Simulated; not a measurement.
**Optical spectrum of TiBr (model structure), level by level**

How far do the settings move the optical read-outs of TiBr (model structure)? The cell was made here by substitution or stacking, whether or not such a phase is known.

Main program and level: unnamed code; DFT, PBE, plane-wave PAW, default files, scalar-relativistic, independent-particle optical response without local fields.

## (1) Set-up

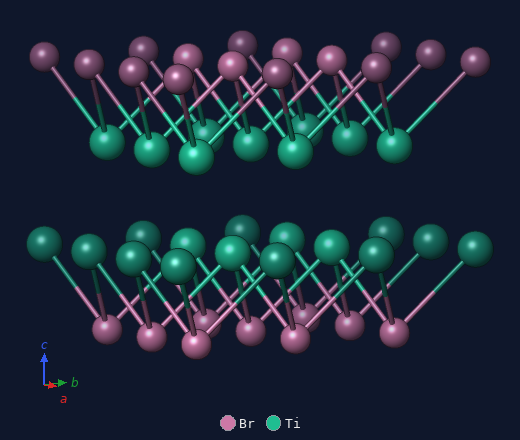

Start, viewed from the side, with the c axis up; bromine pink, titanium teal. 2×2×1 cells are drawn. Some periodic images of atoms are drawn too.

The cell holds 4 atoms: 2 Br and 2 Ti. Its edges and angles: a = 3.296 Å, b = 3.296 Å, c = 35.902 Å, α = 90.0°, β = 90.0°, γ = 120.0°. All Zr replaced by Ti in a single layer of ZrBr. Vacuum lies along c. The height across the vacuum is the one that the program set for its solve, not the one typed.

## (2) Relaxation

The structure was built or cut out here, so it is relaxed before any spectrum is computed.

This step: DFT, PBE, plane-wave PAW, default files, scalar-relativistic, relaxation.

input.yaml

```yaml
crystal:
  lattice:
    - [3.29630503, 0.0, 0.0]
    - [-1.64815252, 2.85468389, 0.0]
    - [0.0, 0.0, 22.34130055]
  atoms:
    - { symbol: Br, position: [0.0, 0.0, 0.3645758] }
    - { symbol: Br, position: [0.33333333, 0.66666667, 0.6354242] }
    - { symbol: Ti, position: [0.0, 0.0, 0.55268295] }
    - { symbol: Ti, position: [0.33333333, 0.66666667, 0.44731705] }
  periodic: [true, true, false]
kpoints:
  mp_grid: { grid: [9, 9, 1] }
scf:
  occupations: { method: fermi_dirac, width: 0.05 }
hamiltonian:
  xc: pbe
  pseudopotentials: { kind: paw }
output:
  forces: true
  stress: true
relax:
  f_tol: 0.02
  max_steps: 50
  cell: {}
```

On the command line:

```sh
$ dft run input.yaml --threads 4 --pin off --max-ram 8192MiB --backend cpu --events-out ev --progress --plain --runs-dir out
```

Numbers of over 12 decimals in the logs are rounded to 6 here.

The log of the run:

```text
[...]
cell:  # Å, volume = 339.5972 Å³
    - [3.304883, 2.8942638357781575e-9, 0]
    - [-1.652442, 2.862113, 0]
    - [0, 0, 35.902211]
  atoms:
    - { symbol: Br, position: [-2.0193729867275837e-17, -2.650967213609587e-17, 0.230500] }
    - { symbol: Br, position: [0.333333, 0.666667, 0.391782] }
    - { symbol: Ti, position: [-1.7418119049690062e-17, -2.0958450496714134e-17, 0.341592] }
    - { symbol: Ti, position: [0.333333, 0.666667, 0.280690] }
[key lines of the parts left out:]
SCF converged after 7 iterations
Free energy (F): -10568.650588 eV
Fermi energy:    -4.087347 eV
P = ½ c Tr σ = 0.0217 N/m
```

The job ended after 6.6 s (4 threads of Intel Xeon 6975P-C (Granite Rapids), shared host; peak memory 0.72 GiB; 23 s of CPU time).

With the open boundary the program solves in a cell lengthened to 35.9 Å along the normal; volumes below are of that cell.

Step by step:

```
step  energy less that of the first step (eV)  largest force component (eV/Å)  volume (Å³)
   1                                   0.0000                          0.4328       337.84
   2                                   0.0245                          1.4698       337.55
   3                                  -0.0885                          0.1817       340.16
   4                                  -0.0965                          0.0558       339.38
   5                                  -0.0969                          0.0016       339.60
  6*                                  -0.0970                          0.0017       339.60
```

Relaxation steps marked * repeat the geometry before them on a plane-wave basis chosen anew for their cell, so energy and pressure can jump there. Relaxation step 2 was tried and not accepted.

Forces are held to the 12 operations that the run works with; a distortion that breaks them can't arise in this run.

```
cell as run  before  after  change
      a (Å)   3.296  3.305  +0.3 %
      b (Å)   3.296  3.305  +0.3 %
```

The atoms that moved most (Å, along periodic axes as changes of fractional coordinates times the final cell, across vacuum about the mean position):

```
atom     dx     dy      dz  length
 Br1  0.000  0.000   0.130   0.130
 Br2  0.000  0.000  -0.130   0.130
 Ti3  0.000  0.000  -0.084   0.084
 Ti4  0.000  0.000   0.084   0.084
```

The relaxation ends with a largest force component of 0.0017 eV/Å.

## (3) Spectrum

With the density converged, the vertical transitions are summed over the zone.

This step: DFT, PBE, plane-wave PAW, default files, scalar-relativistic, independent-particle optical response without local fields.

input.yaml

```yaml
crystal:
  lattice:
    - [3.3048834522, 2.9e-09, 0.0]
    - [-1.6524417286, 2.8621130247, 0.0]
    - [0.0, 0.0, 20.79]
  atoms:
    - { symbol: Br, position: [0.0, 0.0, 0.3607413016] }
    - { symbol: Br, position: [0.3333333333, 0.6666666667, 0.6392586984] }
    - { symbol: Ti, position: [0.0, 0.0, 0.5525860815] }
    - { symbol: Ti, position: [0.3333333333, 0.6666666667, 0.4474139185] }
kpoints:
  mp_grid: { grid: [12, 12, 1] }
scf:
  occupations: { method: fermi_dirac, width: 0.05 }
hamiltonian:
  xc: pbe
  pseudopotentials: { kind: paw }
output:
  optics:
    e_range: [0, 12]
    de: 0.05
    sigma: 0.1
    drude_damping: 0.03
    nscf_kmesh: { grid: [21, 21, 1] }
    bands: { spectra_wanted_up_to: 12 }
```

The log of the run:

```text
[...]
Crystal: 4 atoms, lattice volume = 196.652 Å³
Basis set: ecut = 420 eV, 3885 PW (Γ)
Bands: 23, of which v1, the nominal top of the filled ones, is band 19 counted from 1 (18 counted from 0)
[...]
k-points: 19 of 144
[...]
SCF 1 converged in 10 iterations: F = -10568.652169 eV  dr2 = 1.08e-12
[...]
SCF converged after 10 iterations
Free energy (F): -10568.652169 eV
[...]
Fermi energy:    1.848459 eV
[...]
(head of the table of spectra)
# intraband_term = drude
# n_periodic_directions = 2
# eps1_interband_at_0(xx yy zz xy xz yz) = 47.306074 47.306074 7.905890 0.000000 -0.000000 0.000000
# eps1_interband_at_0_completed(xx yy zz) = 47.329657 47.329657 7.927711
# k_sum = mesh_cells
# eps2_relative_error = 0.0030
# drude_weight_relative_error = 0.0112
# eps1_interband_at_0_relative_error = 0.0080
# f_sum_interband_n_eff(xx yy zz) = 26.629703 26.629703 27.082555
# f_sum_interband_n_eff_momentum_only(xx yy zz) = 22.645711 22.645711 23.000938
# fermi_ev = 1.847943
# fermi_mp_grid = 21 21 1
# fermi_mp_shift = 0 0 0
# occupation_method = fermi_dirac
# smearing_width_ev = 5e-2
# drude_damping_ev = 3e-2
# drude_plasma_energy_squared_ev2(xx yy zz xy xz yz) = 1.216366 1.216366 0.000000 0.000000 0.000000 0.000000
# drude_plasma_energy_ev(xx yy zz) = 1.102890 1.102890 0.000000
# f_sum_intraband_n_eff(xx yy zz) = 0.173479 0.173479 0.000000
# f_sum_n_eff(xx yy zz) = 26.803182 26.803182 27.082555 of n_electrons = 38.000000
```

Elapsed: 23 s, on 4 threads; peak memory 1.6 GiB.

Read-outs, printed or worked out from the files:

- strongest absorbance peak: 10.39 eV
- peak absorbance: 23.44 %
- bands summed: 64
- spectra valid up to: 18.30 eV
- program's estimate of the k-sum error in Im epsilon: 0.3 %
- electrons in the f-sum: 26.80

The absorbance of the free sheet, E ∥ x or y has structure finer than the step of the table below, so its rows give means over 0.5 eV, whole bins alone (the curve runs from 0.3 to 12 eV). Peaks (eV: height): 1.35: 18.4, 3.25: 20.3, 4.15: 13.6, 7.10: 13.5, 8.85: 16.5, 10.40: 23.4, 11.75: 15.2.

Table of absorbance of the free sheet, E ∥ x or y by photon energy; means over each step:

```
photon energy (eV)  absorbance of the free sheet, E ∥ x or y (%)
               1.0                                          8.76
               1.5                                          11.7
               2.0                                          5.24
               2.5                                          5.62
               3.0                                          13.4
               3.5                                          11.7
               4.0                                          11.7
               4.5                                          8.60
               5.0                                          7.76
               5.5                                          8.19
               6.0                                          8.02
               6.5                                          11.4
               7.0                                          12.6
               7.5                                          8.20
               8.0                                          8.03
               8.5                                          12.3
               9.0                                          14.5
               9.5                                          10.6
              10.0                                          18.9
              10.5                                          21.1
              11.0                                          19.3
              11.5                                          14.1
```

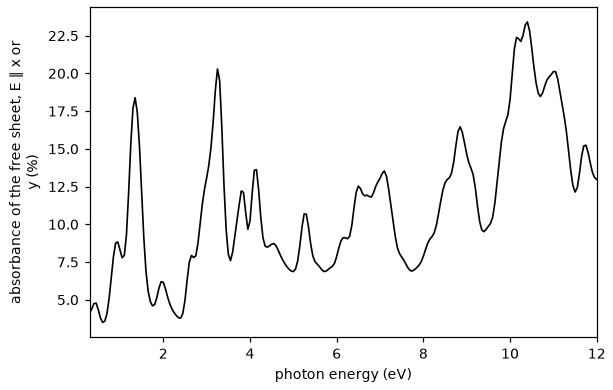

Absorbance of the free sheet, E ∥ x or y against photon energy.

## (4) Spin-orbit coupling

Spin-orbit coupling splits p, d and f bands, most on heavy atoms, and doubles the states to solve for.

This step: DFT, PBE, plane-wave PAW, default files, with spin-orbit coupling, independent-particle optical response without local fields.

Edit input.yaml of step 3 so:

```diff
@@ -16,3 +16,6 @@
   xc: pbe
-  pseudopotentials: { kind: paw }
+  pseudopotentials: { kind: paw_fr }
+magnetization:
+  noncollinear: true
+  spin_orbit: true
 output:
```

The log of the run:

```text
[...]
Crystal: 4 atoms, lattice volume = 196.652 Å³
Basis set: ecut = 420 eV, 3885 PW (Γ)
Bands: 46, of which v1, the nominal top of the filled ones, is band 38 counted from 1 (37 counted from 0)
[...]
k-points: 19 of 144
[...]
SCF 1 converged in 13 iterations: F = -10569.511017 eV  dr2 = 6.22e-12
[...]
SCF converged after 13 iterations
Magnetization: |M| = 0.0000 μB,  M = (+0.0000, +0.0000, +0.0000) μB
[...]
Free energy (F): -10569.511017 eV
[...]
Fermi energy:    1.852362 eV
[...]
(head of the table of spectra)
# intraband_term = drude
# n_periodic_directions = 2
[...]
# eps1_interband_at_0_completed(xx yy zz) = 48.361066 48.361066 7.926942
# k_sum = mesh_cells
# eps2_relative_error = 0.0030
# drude_weight_relative_error = 0.0121
# eps1_interband_at_0_relative_error = 0.0077
# f_sum_interband_n_eff(xx yy zz) = 26.564292 26.564292 27.015153
# f_sum_interband_n_eff_momentum_only(xx yy zz) = 22.578964 22.578964 22.930586
# fermi_ev = 1.851855
# fermi_mp_grid = 21 21 1
# fermi_mp_shift = 0 0 0
# occupation_method = fermi_dirac
# smearing_width_ev = 5e-2
# drude_damping_ev = 3e-2
[...]
# drude_plasma_energy_ev(xx yy zz) = 1.098538 1.098538 0.000000
# f_sum_intraband_n_eff(xx yy zz) = 0.172113 0.172113 0.000000
# f_sum_n_eff(xx yy zz) = 26.736405 26.736405 27.015153 of n_electrons = 38.000000
```

Elapsed: 3.4 min, on 4 threads; peak memory 3 GiB.

This step gave:

```
strongest absorbance peak : 10.38 eV
peak absorbance           : 23.08 %
bands summed              : 126
spectra valid up to       : 18.11 eV
electrons in the f-sum    : 26.74
```

The absorbance of the free sheet has structure finer than the step of the table below, so its rows give means over 0.5 eV, whole bins alone (the curve runs from 0.3 to 12 eV). Peaks (eV: height): base run 1.35: 18.4, 3.25: 20.3, 4.15: 13.6, 7.10: 13.5, 8.85: 16.5, 10.40: 23.4, 11.75: 15.2; spin-orbit coupling 1.35: 18.3, 3.25: 20.1, 4.10: 13.5, 7.05: 13.5, 8.85: 16.4, 10.40: 23.0, 11.70: 15.6.

The runs together. The absorbance of the free sheet by photon energy; means over each step:

```
photon energy (eV)  base run (%)  spin-orbit coupling (%)
               1.0          8.76                     8.78
               1.5          11.7                     11.7
               2.0          5.24                     5.29
               2.5          5.62                     5.64
               3.0          13.4                     13.4
               3.5          11.7                     11.8
               4.0          11.7                     12.0
               4.5          8.60                     8.15
               5.0          7.76                     7.87
               5.5          8.19                     8.28
               6.0          8.02                     8.02
               6.5          11.4                     11.3
               7.0          12.6                     12.4
               7.5          8.20                     8.29
               8.0          8.03                     8.22
               8.5          12.3                     12.4
               9.0          14.5                     14.5
               9.5          10.6                     10.8
              10.0          18.9                     18.9
              10.5          21.1                     21.0
              11.0          19.3                     19.0
              11.5          14.1                     14.2
```

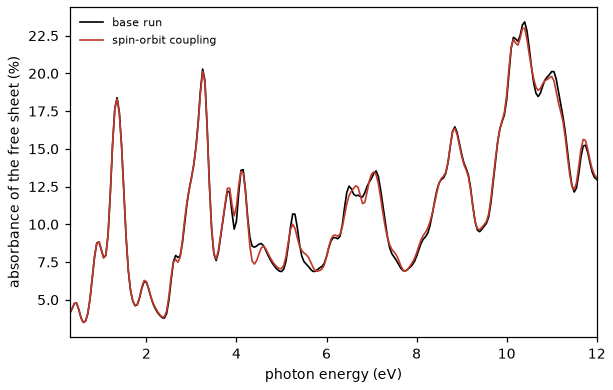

Absorbance of the free sheet, plotted against photon energy.

The strongest peak stays at 10.4 eV, at 8.9 times the base run's time.

## (5) One more variant

In this try the input is made faulty on purpose, to show what that does.

This step: DFT, PBE, plane-wave PAW, default files, scalar-relativistic, independent-particle optical response without local fields.

input.yaml, the sections that differ from step 4:

```yaml
crystal:
  lattice:
    - [3.3048834522, 2.9e-09, 0.0]
    - [-1.6524417286, 2.8621130247, 0.0]
    - [0.0, 0.0, 20.79]
  atoms:
    - { symbol: Xx, position: [0.0, 0.0, 0.3607413016] }
    - { symbol: Br, position: [0.3333333333, 0.6666666667, 0.6392586984] }
    - { symbol: Ti, position: [0.0, 0.0, 0.5525860815] }
    - { symbol: Ti, position: [0.3333333333, 0.6666666667, 0.4474139185] }
scf:
  occupations: { method: fermi_dirac, width: 0.05 }
  max_iter: 100
hamiltonian:
  xc: pbe
  pseudopotentials: { kind: paw }
# kpoints, output: as in step 4
# magnetization: removed
```

The log of the run:

```text
Error: YAML parse error: error: line 7 column 17: `Xx` is not an element symbol (H … Og, case-exact)
 --> <input>:7:17
  |
5 |     - [0.0, 0.0, 20.79]
6 |   atoms:
7 |     - { symbol: Xx, position: [0.0, 0.0, 0.3607413016] }
  |                 ^ `Xx` is not an element symbol (H … Og, case-exact)
8 |     - { symbol: Br, position: [0.3333333333, 0.6666666667, 0.6392586984] }
9 |     - { symbol: Ti, position: [0.0, 0.0, 0.5525860815] }
  |
```

The job ended after 0.02 s (4 threads; peak memory 0.027 GiB).

The run ended with an error.

The program's message: “Error: YAML parse error: error: line 7 column 17: `Xx` is not an element symbol (H … Og, case-exact)”

The change that led to it: crystal.atoms[0].symbol = "Xx".

The cure is to go back to the base run's input.

## (6) Functional r2SCAN

The geometry of step 3 again, with the functional and the cutoff changed.

One rung up from the GGA: a meta-GGA.

This step: DFT, r2SCAN, plane-wave PAW, default files, scalar-relativistic, independent-particle optical response without local fields.

input.yaml, the sections that differ from step 5:

```yaml
crystal:
  lattice:
    - [3.3048834522, 2.9e-09, 0.0]
    - [-1.6524417286, 2.8621130247, 0.0]
    - [0.0, 0.0, 20.79]
  atoms:
    - { symbol: Br, position: [0.0, 0.0, 0.3607413016] }
    - { symbol: Br, position: [0.3333333333, 0.6666666667, 0.6392586984] }
    - { symbol: Ti, position: [0.0, 0.0, 0.5525860815] }
    - { symbol: Ti, position: [0.3333333333, 0.6666666667, 0.4474139185] }
scf:
  occupations: { method: fermi_dirac, width: 0.05 }
hamiltonian:
  xc: r2scan
  pseudopotentials: { kind: paw }
# kpoints, output: as in step 5
```

Total energies of two functionals don't compare. The cutoff isn't typed and follows the default for these files.

The log of the run:

```text
[...]
Crystal: 4 atoms, lattice volume = 196.652 Å³
Basis set: ecut = 500 eV, 4935 PW (Γ), exchange–correlation on 100×100×640 points (64 copies of the dense FFT grid, shifted against one another)
Bands: 23, of which v1, the nominal top of the filled ones, is band 19 counted from 1 (18 counted from 0)
[...]
k-points: 19 of 144
[...]
SCF 1 converged in 11 iterations: F = -10597.838543 eV  dr2 = 2.07e-12
[...]
SCF converged after 11 iterations
Free energy (F): -10597.838543 eV
[...]
Fermi energy:    1.809060 eV
[...]
(head of the table of spectra)
# intraband_term = drude
# n_periodic_directions = 2
[...]
# eps1_interband_at_0_completed(xx yy zz) = 48.455950 48.455950 7.420193
# k_sum = mesh_cells
# eps2_relative_error = 0.0030
# drude_weight_relative_error = 0.0121
# eps1_interband_at_0_relative_error = 0.0082
# f_sum_interband_n_eff(xx yy zz) = 27.884287 27.884287 28.354781
# f_sum_interband_n_eff_momentum_only(xx yy zz) = 21.643289 21.643289 21.958572
# fermi_ev = 1.808109
# fermi_mp_grid = 21 21 1
# fermi_mp_shift = 0 0 0
# occupation_method = fermi_dirac
# smearing_width_ev = 5e-2
# drude_damping_ev = 3e-2
[...]
# drude_plasma_energy_ev(xx yy zz) = 1.092312 1.092312 0.000000
# f_sum_intraband_n_eff(xx yy zz) = 0.170167 0.170167 0.000000
# f_sum_n_eff(xx yy zz) = 28.054454 28.054454 28.354781 of n_electrons = 38.000000
```

Run time: 50 s. Hardware: 4 threads; peak memory 2 GiB.

Numbers from this step:

* strongest absorbance peak: 11.05 eV
* peak absorbance: 25.14 %
* bands summed: 63
* spectra valid up to: 18.75 eV
* electrons in the f-sum: 28.05

The absorbance of the free sheet has structure finer than the step of the table below, so its rows give means over 1 eV, whole bins alone (the curve runs from 0.3 to 12 eV). Peaks (eV: height): base run 1.4: 18.4, 3.2: 20.3, 4.2: 13.6, 7.1: 13.5, 8.8: 16.5, 10.4: 23.4, 11.8: 15.2; functional r2SCAN 1.5: 17.0, 3.6: 20.6, 4.2: 12.2, 4.5: 13.7, 7.5: 13.4, 9.6: 16.5, 11.1: 25.1.

The runs together. Absorbance of the free sheet against photon energy; means over each step:

```
photon energy (eV)  base run (%)  functional r2SCAN (%)
                 1          9.49                   7.86
                 2          5.38                   6.94
                 3          12.1                   7.91
                 4          10.3                   11.8
                 5          8.28                   8.54
                 6          8.45                   7.49
                 7          11.6                   10.7
                 8          8.61                   8.95
                 9          13.1                   10.2
                10          18.0                   12.2
                11          18.1                   20.9
```

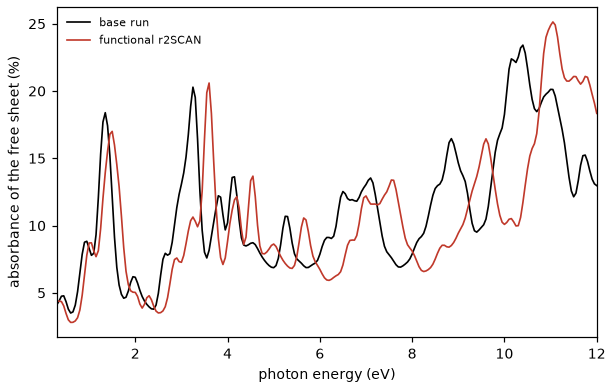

Absorbance of the free sheet, plotted against photon energy.

Against step 3 (now r2SCAN, bands 63 and cutoff 500 eV), the peak absorbance goes from 23.4 % to 25.1 % and the strongest absorbance peak goes from 10.4 eV to 11.1 eV.

(Part 1 of 2 ends here.)

[Logs are printed without paths, hosts, clocks, repeated set-up lines and the standing remarks that a program may print on its own settings, such as how far it seeks lower states.]

[Hosts, paths, dates, database ids (printed as entryN), source tags and the programs' standing remarks are cut or masked in the printed files.]
